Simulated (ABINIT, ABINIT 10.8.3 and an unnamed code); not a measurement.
# Excitons of PtSeS (P3m1): kernels and approximations

Wanted: excitons and ε₂ of PtSeS (P3m1), with cost.

Main program and level: ABINIT 10.8.3 and the unnamed code; LDA and many-body steps on it, plane waves.

## Step 1: The structure

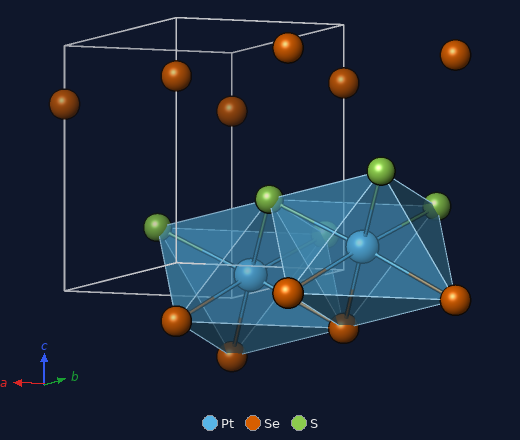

The cell as given, from a free direction (platinum blue, selenium orange, sulfur green). 1×2×1 cells are drawn. Bonds to atoms that aren't drawn are left out. Some periodic images of atoms are drawn too.

As a file:

```cif
data_structure
_symmetry_space_group_name_H-M 'P 1'
_symmetry_Int_Tables_number 1
_cell_length_a 3.6825
_cell_length_b 3.6825
_cell_length_c 5.4264
_cell_angle_alpha 90.000
_cell_angle_beta 90.000
_cell_angle_gamma 120.000
_cell_volume 63.73
loop_
_atom_site_label
_atom_site_type_symbol
_atom_site_fract_x
_atom_site_fract_y
_atom_site_fract_z
_atom_site_occupancy
Pt1 Pt 0.33333 0.66667 0.00807 1
Se2 Se 0.00000 0.00000 0.76167 1
S3 S 0.66667 0.33333 0.23026 1
```

The cell and positions are those that the Materials Project relaxed with its own functionals (PBE, PBE+U or r2SCAN), kept fixed. Spin-orbit coupling is left out unless a step names it.

## Step 2: Empty states on the mesh, 3×3×2 mesh, 59 bands

This step: ABINIT 10.8.3; DFT, LDA, plane waves, norm-conserving pseudopotentials.

The sums over transitions need many empty states on a uniform mesh; this step solves for them.

File run.abi:

```
acell 3*1.0 Angstrom
rprim 
  3.682483399834 -0.000000000008 0.000000000000
  -1.841241699910 3.189124173275 0.000000000000
  0.000000000000 0.000000000000 5.426380000000
ntypat 3
znucl 78 34 16
natom 3
typat 1 2 3
xred 
  0.333333333333 0.666666666667 0.008069000000
  -0.000000000000 0.000000000000 0.761670000000
  0.666666666667 0.333333333333 0.230261000000
pp_dirpath "pseudos"
pseudos "Pt.upf, Se.upf, S.upf"
ecut 48
ngkpt 3 3 2
nshiftk 1
shiftk 0 0 0
kptopt 1
chksymbreak 0
iscf -2
irdden 1
istwfk *1
nband 59
nbdbuf 4
tolwfr 1e-09
nstep 60
prtvol 0
indata_prefix "in"
outdata_prefix "out"
tmpdata_prefix "tmp"
```

Started as:

```bash
> OMP_NUM_THREADS=1 mpirun -n 4 abinit run.abi > log
```

Numbers of over 12 decimals in the logs are rounded to 6 here.

Log:

```text
.Version 10.8.3 of ABINIT. v10.8.2 released Aug 2026.

 Symmetries : space group P3 m 1 (#156); Bravais hP (primitive hexag.)
[... echo of the input left out ...]
== DATASET  1 ==================================================================
-   mpi_nproc: 4, omp_nthreads: 1 (-1 if OMP is not activated)

--- !DatasetInfo
iteration_state: {dtset: 1, }
dimensions: {natom: 3, nkpt: 6, mband: 59, nsppol: 1, nspinor: 1, nspden: 1, mpw: 6848, }
cutoff_energies: {ecut:  48.0, pawecutdg:  -1.0, }
[...]
0.81593    1.01727    1.01727    1.03824    1.08223    1.13058    1.13058    1.15574
   1.15574    1.24284    1.24284    1.30264    1.32065    1.34351    1.34351    1.37528
   1.39111    1.39111    1.48707
 prteigrs : prtvol=0 or 1, do not print more k-points.

== END DATASET(S) ==============================================================
================================================================================

 -outvars: echo values of variables after computation  --------
            nband          59
             nkpt           6
          spgroup         156
 [... the other variables as echoed above ...]

 Calculation completed.
```

The job ended after 28 s (4 MPI ranks of Arm Neoverse V1, shared host; peak memory 0.35 GiB; 1.8 min of CPU time).

This step gave:

```
gap                                                           : 0.3883 eV
k of the valence top                                          : 0, 0, 0
k of the conduction bottom                                    : 0.3333, 0.3333, 0
least direct gap                                              : 1.697 eV
k points computed                                             : 6
lowest point of the top converged band, above the valence top : 28.33 eV
```

On this mesh the gap is 0.388 eV.

The density comes from a self-consistent run that is not shown.

## Step 3: Screening, 3×3×2 mesh, 55 bands, screening to 98 eV

The RPA dielectric matrix is built and inverted for each q.

This step: RPA screening on LDA, plane waves, norm-conserving pseudopotentials.

Edit run.abi of step 2 so:

```diff
@@ -21,10 +21,11 @@
 chksymbreak 0
-iscf -2
-irdden 1
 istwfk *1
-nband 59
-nbdbuf 4
-tolwfr 1e-09
-nstep 60
-prtvol 0
+occopt 1
+irdwfk 1
+optdriver 3
+nband 55
+ecuteps 3.6
+inclvkb 2
+awtr 1
+symchi 1
 indata_prefix "in"
```

Log:

```text
.Version 10.8.3 of ABINIT. v10.8.2 released Aug 2026.

 Symmetries : space group P3 m 1 (#156); Bravais hP (primitive hexag.)
[... echo of the input left out ...]
== DATASET  1 ==================================================================
-   mpi_nproc: 4, omp_nthreads: 1 (-1 if OMP is not activated)

--- !DatasetInfo
iteration_state: {dtset: 1, }
dimensions: {natom: 3, nkpt: 6, mband: 55, nsppol: 1, nspinor: 1, nspden: 1, mpw: 6848, }
cutoff_energies: {ecut:  48.0, pawecutdg:  -1.0, }
[...]
--------------------------------------------------------------------------------
[... chi0 elements left out ...]
 For q-point:  0.000010 0.000020 0.000030
  dielectric constant =  12.8174
  dielectric constant without local fields =  15.5923

  Average fulfillment of the sum rule on Im[epsilon] for q-point    1 :     28.76  [%]
[... wings left out ...]
  q-point number  2        q = ( 0.333333, 0.000000, 0.000000) [r.l.u.]
--------------------------------------------------------------------------------
[... chi0 elements left out ...]
  Average fulfillment of the sum rule on Im[epsilon] for q-point    2 :     36.35  [%]

 [... 4 further q-points ...]
```

The job ended after 13 s (4 MPI ranks; peak memory 0.83 GiB).

Numbers from this step:

| Property | Result |
| --- | --- |
| ε∞ with local fields, on this mesh, along the program's q direction | 12.82 |
| the same without local fields | 15.59 |
| plasma frequency | 32.23 eV |
| plane waves in the screening matrix | 135 |

Local fields lower ε∞ by 18 %. On a Γ-centred mesh this coarse the value itself is usually too large, while a short band sum pulls it down.

## Step 4: Self-energy, 3×3×2 mesh, 55 bands, screening to 98 eV

The self-energy is evaluated for the states that the input lists, and the levels follow from it, in one-shot runs by the linearised quasiparticle equation.

This step: G0W0 on LDA, plane waves, norm-conserving pseudopotentials.

Edit run.abi of step 3 so:

```diff
@@ -24,8 +24,17 @@
 irdwfk 1
-optdriver 3
+optdriver 4
 nband 55
+gwcalctyp 0
+ecutsigx 48
+symsigma 1
+nkptgw 2
+kptgw 
+  0.0000000000 0.0000000000 0.0000000000
+  0.3333333333 0.3333333333 0.0000000000
+bdgw 
+  22 26
+  23 26
 ecuteps 3.6
-inclvkb 2
-awtr 1
-symchi 1
+irdscr 1
+ppmodel 1
 indata_prefix "in"
```

Log:

```text
.Version 10.8.3 of ABINIT. v10.8.2 released Aug 2026.

 Symmetries : space group P3 m 1 (#156); Bravais hP (primitive hexag.)
[... echo of the input left out ...]
== DATASET  1 ==================================================================
-   mpi_nproc: 4, omp_nthreads: 1 (-1 if OMP is not activated)

--- !DatasetInfo
iteration_state: {dtset: 1, }
dimensions: {natom: 3, nkpt: 6, mband: 55, nsppol: 1, nspinor: 1, nspden: 1, mpw: 6848, }
cutoff_energies: {ecut:  48.0, pawecutdg:  -1.0, }
[...]
Band     E0 <VxcDFT>   SigX SigC(E0)      Z dSigC/dE  Sig(E)    E-E0       E
[...]
25   7.135 -17.021 -13.337  -2.095   0.794  -0.259 -15.759   1.262   8.396
       26   7.438 -16.935 -13.182  -2.189   0.794  -0.260 -15.694   1.241   8.679

== END DATASET(S) ==============================================================
================================================================================

 -outvars: echo values of variables after computation  --------
           etotal      0.0000000000E+00
            nband          55
             nkpt           6
          spgroup         156
 [... the other variables as echoed above ...]

 Calculation completed.
```

The job ended after 5.2 s (4 MPI ranks; peak memory 0.21 GiB; 20 s of CPU time).

Numbers from this step:

| Item | Value |
| --- | --- |
| G0W0 gap on the points computed | 1.137 eV |
| starting gap on the mesh | 0.3883 eV |
| k of the valence top | 0, 0, 0 |
| k of the conduction bottom | 0.3333, 0.3333, 0 |
| least direct G0W0 gap on the computed points | 2.430 eV |

The gap on the mesh goes from 0.39 eV to 1.14 eV, a correction of +0.75 eV.

The gap opens by 0.749 eV; the next steps shift the empty bands rigidly by 0.749 eV.

## Step 5: Excitons

Optical absorption needs the electron-hole interaction, solved here in a basis of vertical transitions on the mesh.

This step: Bethe-Salpeter equation on LDA with a scissors shift, plane waves, norm-conserving pseudopotentials.

Edit run.abi of step 4 so:

```diff
@@ -24,17 +24,17 @@
 irdwfk 1
-optdriver 4
-nband 55
-gwcalctyp 0
-ecutsigx 48
-symsigma 1
-nkptgw 2
-kptgw 
-  0.0000000000 0.0000000000 0.0000000000
-  0.3333333333 0.3333333333 0.0000000000
-bdgw 
-  22 26
-  23 26
+optdriver 99
+bs_calctype 1
+mbpt_sciss 0.749 eV
+bs_loband 19
+nband 28
+bs_exchange_term 1
+bs_coulomb_term 11
+bs_coupling 0
+bs_algorithm 1
+bs_freq_mesh 0 8 0.05 eV
+zcut 0.15 eV
 ecuteps 3.6
+ecutwfn 24
+inclvkb 2
 irdscr 1
-ppmodel 1
 indata_prefix "in"
```

Log:

```text
.Version 10.8.3 of ABINIT. v10.8.2 released Aug 2026.

 Symmetries : space group P3 m 1 (#156); Bravais hP (primitive hexag.)
[... echo of the input left out ...]
== DATASET  1 ==================================================================
-   mpi_nproc: 4, omp_nthreads: 1 (-1 if OMP is not activated)

--- !DatasetInfo
iteration_state: {dtset: 1, }
dimensions: {natom: 3, nkpt: 6, mband: 28, nsppol: 1, nspinor: 1, nspden: 1, mpw: 2434, }
cutoff_energies: {ecut:  24.0, pawecutdg:  -1.0, }
electrons: {nelect:   4.80000000E+01, charge:   0.00000000E+00, occopt:   1.00000000E+00, tsmear:   1.00000000E-02, }

 Exciton: Calculation of dielectric properties by solving the Bethe-Salpeter equation
 in frequency domain and reciprocal space on a transitions basis set.
 Based on a program developed by L. Reining, V. Olevano, F. Sottile,
 S. Albrecht, and G. Onida. Incorporated in ABINIT by M. Giantomassi.

.Using double precision arithmetic ; gwpc =  8

[... cell and pseudopotentials left out ...]
--------------------------------------------------------------------------------

 ==== K-mesh for the wavefunctions ====
 Number of points in the irreducible wedge :     6
[... list of points left out ...]
 Together with  6 symmetry operations and time-reversal symmetry
 yields    18 points in the full Brillouin Zone.

 ==== Q-mesh for the screening function ====
 Number of points in the irreducible wedge :     6
[... list of points left out ...]
 Together with  6 symmetry operations and time-reversal symmetry
 yields    18 points in the full Brillouin Zone.

 vcoul_init : cutoff-mode = AUXILIARY_FUNCTION
 q-points for optical limit:   1
     1)      0.000010    0.000020    0.000030
 setmesh: FFT mesh size selected  =    20x   20x   32
          total number of points  =        12800

 ==== Fundamental parameters for the solution of the Bethe-Salpeter equation: ====
 Algorithm: Direct diagonalization.
 Dimension of the v, W matrices,  npweps  = 135
 Cutoff for the wavefunctions,    npwwfn  = 2429
 Number of k-points in the IBZ,   nkibz   = 6
 Highest empty band included,     nband   = 28
 === Spin UP ===
 Number of resonant transitions          432
 Lowest occupied state                   19
 Highest occupied state                  24
 Lowest unoccupied state                 25
 Highest unoccupied state                28
 Minimum frequency [eV]           Emin    =   0.00
 Maximum frequency [eV]           Emax    =   8.00
 Frequency step [eV]              dE      =   0.05
 Lorentzian broadening [eV]       eta     =   0.15
 RPA L0 with KS energies and KS wavefunctions
 Scissors operator energy [eV] =          0.75
 Local fields effects (v term) included
 Excitonic effects (W term) included
 Full W_GG' included
 W is read from an external SCR file
 Resonant-only calculation (Hermitian case)

 Calculating epsilon_Macro(q-->0,w), along the following directions:
 q = (  0.959159  0.000000  0.000000) [r.l.u.]
 q = (  0.000000  0.959159  0.000000) [r.l.u.]
 q = (  0.000000  0.000000  1.632034) [r.l.u.]
 q = (  1.107541 -0.553770  0.000000) [r.l.u.]
 q = ( -0.000000  0.959159  0.000000) [r.l.u.]
 q = (  0.000000  0.000000  1.632034) [r.l.u.]
 Number of electrons calculated from density =   47.7707; Expected =   48.0000
 average of density, n =  0.111082
 r_s =    1.2905
 omega_plasma =   32.1497 [eV]

. Writing resonant excitonic Hamiltonian on file out_BSR; file size=   0.00 [Gb].
 Direct diagonalization of the resonant excitonic Hamiltonian, Matrix size= 432
. Using LAPACK sequential version.
 Excitonic eigenvalues in eV up to n=   32
   2.12506   2.18907   2.35761   2.36128   2.43754   2.44000   2.45624   2.45702
   2.47794   2.48195   2.49371   2.49443   2.51535   2.57489   2.64629   2.73270
   2.94371   2.98704   2.98906   2.99695   3.00345   3.00907   3.01065   3.01644
   3.02006   3.02776   3.03024   3.03058   3.21744   3.21988   3.25542   3.25606

 First excitonic eigenvalue=    2.13 [eV]
 Last  excitonic eigenvalue=   12.54 [eV]

 GW  direct gap       2.45  0.00 [eV]
 EXC direct gap       2.13  0.00 [eV]
 EXC binding energy   0.32  0.00 [eV]

 Excitonic eigenvalues up to the GW energy gap [eV]
  1 (  2.13  0.00)
  2 (  2.19  0.00)
  3 (  2.36  0.00)
  4 (  2.36  0.00)
  5 (  2.44  0.00)
  6 (  2.44  0.00)

 Macroscopic dielectric function:
 omega [eV] <KS_RPA_nlf>  <GW_RPA_nlf>  <BSE>
   0.0000  14.1003   0.0000  11.3651   0.0000  11.6856   0.0000
   0.0500  14.1051   0.0294  11.3672   0.0127  11.6883   0.0161
   0.1000  14.1195   0.0590  11.3735   0.0255  11.6962   0.0322
   0.1500  14.1437   0.0890  11.3840   0.0384  11.7095   0.0485
   0.2000  14.1778   0.1195  11.3988   0.0513  11.7282   0.0650
   0.2500  14.2219   0.1508  11.4179   0.0645  11.7523   0.0817
   0.3000  14.2764   0.1831  11.4414   0.0778  11.7820   0.0988
   0.3500  14.3416   0.2165  11.4693   0.0914  11.8174   0.1163
   0.4000  14.4180   0.2515  11.5018   0.1053  11.8586   0.1342
   0.4500  14.5059   0.2882  11.5389   0.1196  11.9058   0.1528

 Writing KS-RPA macroscopic dielectric function without local fields to file: out_RPA_NLF_MDF
 Writing GW-RPA macroscopic dielectric function without local fields to file: out_GW_NLF_MDF
 Writing EXC Macroscopic dielectric function to file: out_EXC_MDF

== END DATASET(S) ==============================================================
================================================================================

 -outvars: echo values of variables after computation  --------
           etotal      0.0000000000E+00
            nband          28
             nkpt           6
          spgroup         156
 [... the other variables as echoed above ...]

 Calculation completed.
```

Run time: 7.4 s. Hardware: 4 MPI ranks; peak memory 0.4 GiB; 29 s of CPU time.

This step gave:

```yaml
direct_gap_of_the_transition_levels: 2.446 eV
transitions_in_the_window: 432
first_strong_exciton_over_a_fiftieth_of_the_strongest_listed: 2.189 eV
lowest_state: 2.125 eV
binding_of_the_lowest_state_below_the_direct_gap: 0.3208 eV
coulomb_term_of_one_mesh_cell: 0.3048 eV
```

The binding is 1.1 times the screened Coulomb term of one mesh cell (0.30 eV), so it is not shown settled.

The lowest state lies at 2.125 eV, 0.321 eV under the direct gap.

Lines within 3 meV are set at the lowest of them, and the highest group, which the list may cut short, is left out; lines within 3 meV are set at the lowest of them, and the highest group, which the list may cut short, is left out. Exciton lines, with heights relative to the strongest:

```
position (eV)  lines merged  oscillator strength, relative
        2.125             1                            0.0
        2.189             1                             37
        2.358             1                             12
        2.361             1                             15
        2.438             2                            100
        2.456             2                             18
        2.478             1                             39
        2.482             1                             24
        2.494             2                             68
        2.515             1                            1.0
        2.575             1                            1.4
```

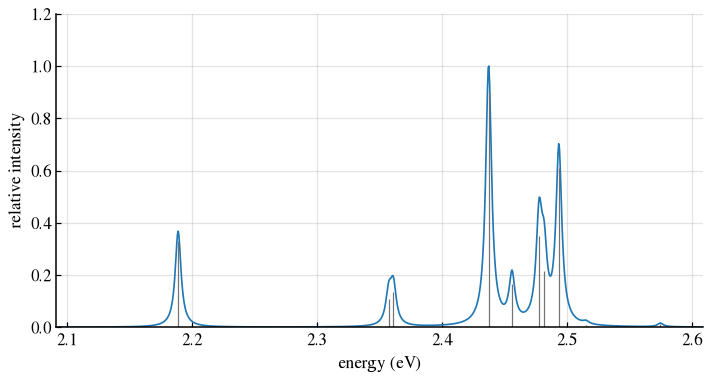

The exciton spectrum, broadened with Lorentzians of width 0.0056 eV; bars mark the lines.

The ε₂ has structure finer than the step of the table below, so its rows give means over 0.5 eV, whole bins alone (the curve runs from 0 to 7.95 eV). Peaks (eV: height): BSE 2.45: 25.1, 3.00: 26.2, 5.50: 8.45, 6.55: 9.05; no electron-hole interaction 2.75: 24.6, 3.30: 24.3, 5.80: 10.3, 6.85: 9.53; Kohn-Sham, no shift 2.00: 24.5, 2.55: 24.2, 5.05: 10.3, 6.10: 9.52.

Mean over the three Cartesian directions of q; broadening 0.15 eV; transition window only. Limits: finite bands, cutoff and mesh; no spin polarisation; d states lean on the start; no spin-orbit coupling; coarse k mesh; exciton not shown settled in the k mesh. The ε₂ by photon energy; means over each step:

```
photon energy (eV)    BSE  no electron-hole interaction  Kohn-Sham, no shift
               0.5  0.175                         0.136                0.338
               1.0  0.442                         0.326                 1.03
               1.5   1.10                         0.704                 5.24
               2.0   5.37                          2.10                 18.3
               2.5   18.6                          12.8                 18.5
               3.0   19.7                          17.4                 18.7
               3.5   15.3                          19.8                 11.0
               4.0   7.84                          16.3                 5.70
               4.5   4.18                          7.54                 4.61
               5.0   4.89                          4.50                 8.41
               5.5   6.66                          6.19                 6.61
               6.0   5.77                          8.35                 7.45
               6.5   7.00                          6.08                 7.11
               7.0   4.96                          7.74                 4.79
               7.5   2.83                          6.19                 2.51
```

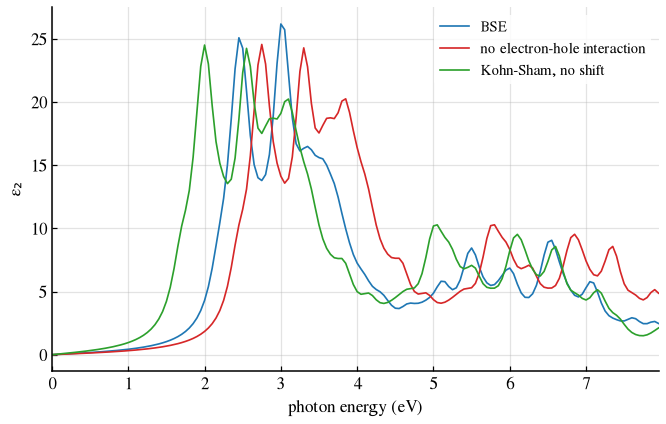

ε₂ against photon energy.

(Part 1 of 3 ends here.)

[Paths, hosts, dates, memory and timing lines, banners, echoed tables and standing remarks are left out of the program output.]

[Logs are printed without paths, hosts, clocks, repeated set-up lines and the standing remarks that a program may print on its own settings, such as how far it seeks lower states.]

[Runs of the session that timed out or met a known fault of the program may be left out.]

[Hosts, paths, dates, database ids (printed as entryN), source tags and the programs' standing remarks are cut or masked in the printed files.]

[G0W0 gaps are taken among the corrected bands and points alone; a level outside them can change the order at an edge.]

[Where the unnamed code stands beside ABINIT at settings called matched, ABINIT's density can come from a denser mesh and the files from another edition; pairs whose starting gaps differed by over 0.03 eV were left out, so agreement reads better than it is.]
